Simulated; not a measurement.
# Charge states of H_O in SiO₂

H on an O site (H_O) in SiO₂ (P3₂21), in a supercell of 72 atoms, by PBE0, at geometries from HSE06. Formation energies are given with chemical potentials of the pure elements. For O that is the O-rich limit. Other conditions shift all charge states alike, by an amount that depends on the compounds of H too. The solid line is the lowest formation energy, dotted lines continue each charge state, and the slope is the charge.

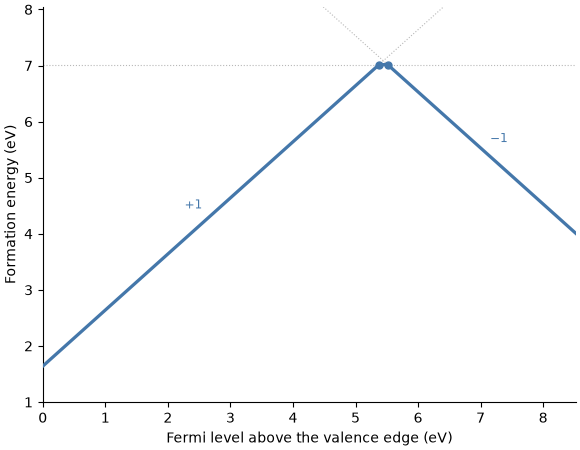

## Exercises

1. Which charge state is the lowest with the Fermi level 6.8 eV above the valence edge, and what does the defect cost there?
2. Where is the level ε(+1/0)?
3. Does it act as a donor or an acceptor when the Fermi level is in the middle of the gap?

## Answers

1. −1, at 5.73 eV.
2. 5.38 eV above the valence edge, which is 3.15 eV below the conduction edge.
3. As a donor: it is positively charged.

Charge states from +2 to −1 were run. In charge state +2 carriers would sit in a band of the host, so it is left out. Charged states carry corrections for the periodic images and the potential's zero, of up to 0.45 eV. The gap is 8.52 eV in PBE0. The chemical potential of H is that of the pure element; where a compound with the host's elements holds it more firmly, the true limit is lower, which raises all these energies alike and leaves the levels alone.

Unless a measurement is named, the values are calculated.

Measured cost of this study's runs, whether or not they are used above, all on 4 threads of Arm Neoverse V2, shared host:

| run | level | formula | atoms | charge | k-mesh | cutoff | wall time |
| --- | --- | --- | --- | --- | --- | --- | --- |
| SCF, from a saved state | PBE0 | Si24HO47 | 72 | -1 | 1×1×1 | 420 eV | 83 s |
| SCF, from a saved state | PBE0, spin-polarised | Si24HO47 | 72 | 0 | 1×1×1 | 420 eV | 3.1 min |
| SCF, from a saved state | PBE0 | Si24HO47 | 72 | +1 | 1×1×1 | 420 eV | 83 s |
| SCF, from a saved state | PBE0, spin-polarised | Si24HO47 | 72 | +2 | 1×1×1 | 420 eV | 3.5 min |
| SCF and bands | PBE0 | SiO2 | 18 | 0 | 2×2×1 | 420 eV | 16 min |
| place-levels (post-processing) | PBE0 | Si24HO47 | 72 | 0 | – | – | 0.24 s |

Each time is that of one step. Some steps read the files of earlier runs, which need not all be listed here.
